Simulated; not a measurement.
**CH5FGeS: trial inputs and their diagnosis**

Aim: try 3 inputs for CH5FGeS as typed, read how each ends, and find what has to change.

Computed with an electronic-structure code, Gaussian basis. Level: the settings change from run to run.

## Step 1: The relaxed structure

The geometry comes from an earlier relaxation with PBE0-D4 in a triple-zeta def2 set; it is a stationary point, not always the lowest conformer.

SMILES `[CH3][GeH]([F])[SH]`, 9 atoms, charge 0, spin multiplicity 1.

Atoms are counted from 1 here; the program's logs count them from 0.

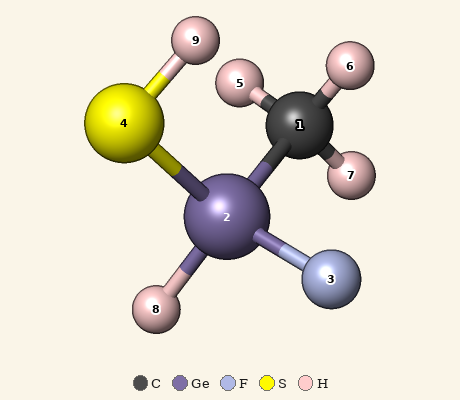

The geometry (carbon dark grey, germanium purple, fluorine light blue, sulfur yellow, hydrogen pink); atoms are numbered from 1 in the order of the file.

## Step 2: Try 1

Input file in.yaml:

```yaml
crystal:
  periodic: [true, true, true]
  atoms:
    - {symbol: C, position_ang: [-0.019441, 0.628038, -1.063856]}
    - {symbol: Ge, position_ang: [0.381644, -0.719479, 0.239809]}
    - {symbol: F, position_ang: [1.935065, -0.199936, 0.993039]}
    - {symbol: S, position_ang: [-1.081211, -0.691548, 1.835040]}
    - {symbol: H, position_ang: [-0.965952, 0.351753, -1.582616]}
    - {symbol: H, position_ang: [-0.093417, 1.586535, -0.636733]}
    - {symbol: H, position_ang: [0.777800, 0.615614, -1.795382]}
    - {symbol: H, position_ang: [0.544952, -2.192894, -0.131062]}
    - {symbol: H, position_ang: [-1.263802, 0.622811, 1.974512]}
basis:
  gaussian: {orbitals: 6-31G}
hamiltonian: {xc: {name: r2SCANh}, dispersion: d3bjatm}
output: {forces: true}
```

The run is started by

```bash
$ dft run in.yaml --threads 4 --pin off --events-out ev --progress --plain --max-ram 10444MiB
```

Output:

```text
Error: YAML parse error: error: line 2 column 3: crystal: missing field `lattice` (a structure is typed as `lattice` and `atoms`, a molecule's as `atoms` in Å alone, or read from a run's directory, `checkpoint`)
 --> <input>:2:3
  |
1 | crystal:
2 |   periodic: [true, true, true]
  |   ^ crystal: missing field `lattice` (a structure is typed as `lattice` and `atoms`, a molecule's as `atoms` in Å alone, or read from a run's directory, `checkpoint`)
3 |   atoms:
4 |     - {symbol: C, position_ang: [-0.019441, 0.628038, -1.063856]}
  |
```

Wall time 0.05 s (4 threads of INTEL XEON PLATINUM 8581C at 2.10GHz, shared host).

Diagnosis: Refused before any calculation. The molecule is marked periodic without a cell. Its coordinates are also moved off the relaxed structure. To mend it, set periodic to false, or give a lattice.

## Step 3: Try 2

Input file in.yaml:

```yaml
crystal:
  periodic: [false, false, false]
  atoms:
    - {symbol: C, position_ang: [-0.065588, 1.323498, -2.337033]}
    - {symbol: Ge, position_ang: [0.813730, -1.546383, 0.679086]}
    - {symbol: F, position_ang: [4.192575, -0.469935, 2.155697]}
    - {symbol: S, position_ang: [-2.482986, -1.617378, 4.244797]}
    - {symbol: H, position_ang: [-2.160429, 0.805395, -3.384184]}
    - {symbol: H, position_ang: [-0.193848, 3.506920, -1.351445]}
    - {symbol: H, position_ang: [1.676923, 1.316256, -3.986463]}
    - {symbol: H, position_ang: [1.229139, -4.739174, -0.332286]}
    - {symbol: H, position_ang: [-2.814595, 1.319161, 4.274213]}
basis:
  gaussian: {orbitals: aug-cc-pVTZ, fitting: {mean_field: def2-universal-jkfit}, nuclear_model: gaussian}
hamiltonian: {xc: {name: RPBE}}
scf: {lower_state_search: off}
output: {forces: true}
```

The command is unchanged.

Output, cut to the lines that bear on the results:

```text
Functional definition: RPBE
  name "RPBE"
  cite "Hammer, Hansen & Nørskov, Phys. Rev. B 59, 7413 (1999) doi:10.1103/PhysRevB.59.7413"
  cite "Perdew, Burke & Ernzerhof, Phys. Rev. Lett. 77, 3865 (1996) doi:10.1103/PhysRevLett.77.3865"
[...]
636 factors; integrals over basis functions are off by at most 1.6e0 eV
[...]
mean field -71159.94135847 eV, -2615.0796109832 hartree, gradient 1.7e-6 eV, S^2 0.000000; 0 other end points of the search recorded, 0 dependent functions left out
[...]
reference -71159.94150362 eV, -2615.0796163172 hartree; 34, 34 occupied and 282, 282 virtual orbitals, 636 factors
Total energy: -71159.94150362 eV, -2615.0796163172 hartree
Atom 0 at    -0.065588     1.323498    -2.337033 Å, force    -0.321184     1.157058    -1.143303 eV/Å
Atom 1 at     0.813730    -1.546383     0.679086 Å, force     0.547095    -0.630952     0.032624 eV/Å
Atom 2 at     4.192575    -0.469935     2.155697 Å, force    -0.649351    -0.211979    -0.283801 eV/Å
Atom 3 at    -2.482986    -1.617378     4.244797 Å, force     0.028309     1.455874    -0.197699 eV/Å
Atom 4 at    -2.160429     0.805395    -3.384184 Å, force     1.614020     0.403680     0.800580 eV/Å
Atom 5 at    -0.193848     3.506920    -1.351445 Å, force     0.094371    -1.691346    -0.779442 eV/Å
Atom 6 at     1.676923     1.316256    -3.986463 Å, force    -1.351358     0.008300     1.267687 eV/Å
Atom 7 at     1.229139    -4.739174    -0.332286 Å, force    -0.132702     0.973599     0.325944 eV/Å
Atom 8 at    -2.814595     1.319161     4.274213 Å, force     0.170798    -1.464235    -0.022590 eV/Å
Dipole moment:    -1.135870    -0.155044    -0.642819 e Å
Checks for a lower state left out: stability, starts, cluster_reference, orbital_swaps, neighbouring_geometries, increment
```

Run time: 2.6 s. Hardware: 4 threads of INTEL XEON PLATINUM 8581C at 2.10GHz, shared host.

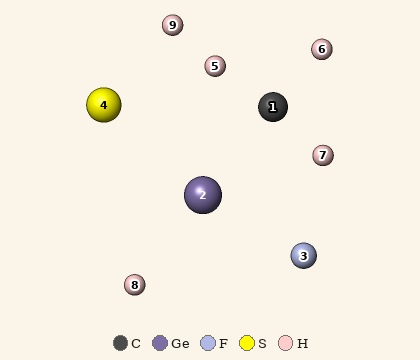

The geometry of this input.

Diagnosis: It ended without an error, which proves nothing about the input. The geometry is stretched to more than twice its size. The shortest distance is 2.40 Å (C1–H5), against 1.09 Å in the relaxed molecule. Its energy is no property of the relaxed molecule. To mend it, use the relaxed coordinates.

## Step 4: Try 3

Input file in.yaml:

```yaml
crystal:
  periodic: [false, false, false]
  atoms:
    - {symbol: C, position_ang: [-0.029813, 0.601590, -1.062288]}
    - {symbol: Ge, position_ang: [0.369877, -0.702901, 0.308676]}
    - {symbol: F, position_ang: [1.905716, -0.213607, 0.979862]}
    - {symbol: S, position_ang: [-1.128630, -0.735172, 1.929453]}
    - {symbol: H, position_ang: [-0.982013, 0.366089, -1.538266]}
    - {symbol: H, position_ang: [-0.088113, 1.594055, -0.614293]}
    - {symbol: H, position_ang: [0.762238, 0.598298, -1.812029]}
    - {symbol: H, position_ang: [0.558700, -2.154170, -0.151039]}
    - {symbol: H, position_ang: [-1.279362, 0.599619, 1.942824]}
basis:
  gaussian: {orbitals: ANO-RCC-VTZP}
hamiltonian: {xc: {name: B2PLYP}, dispersion: rvv10}
scf: {lower_state_search: light}
output: {forces: true}
```

Same command.

Output:

```text
Error: invalid value for `hamiltonian.dispersion`: this functional's text states its nonlocal part
```

It took 0.05 s on 4 threads of INTEL XEON PLATINUM 8581C at 2.10GHz, shared host.

Diagnosis: Refused before any calculation. The dispersion term doesn't go with the functional. Fix: leave the dispersion key out, or pick one that has parameters for this functional.

## Step 5: Summary

```tsv
try	level	ended	cause	time
1	r2SCANh/6-31G	refused	the molecule is marked periodic without a cell	0.05 s
2	RPBE/aug-cc-pVTZ	converged	the geometry is stretched to more than twice its size	2.6 s
3	B2PLYP/ANO-RCC-VTZP	refused	the dispersion term doesn't go with the functional	0.05 s
```

**Reading.** 2 refused, 1 converged. A refusal costs next to no computing time. The dangerous case is the input that converges on a wrong geometry, charge, spin, basis or grid: often only a look at the input shows it.

Hardware used for the timed run behind this: 4 threads of Intel Xeon Platinum 8581C. The machine was shared with other jobs. The program was a development build.
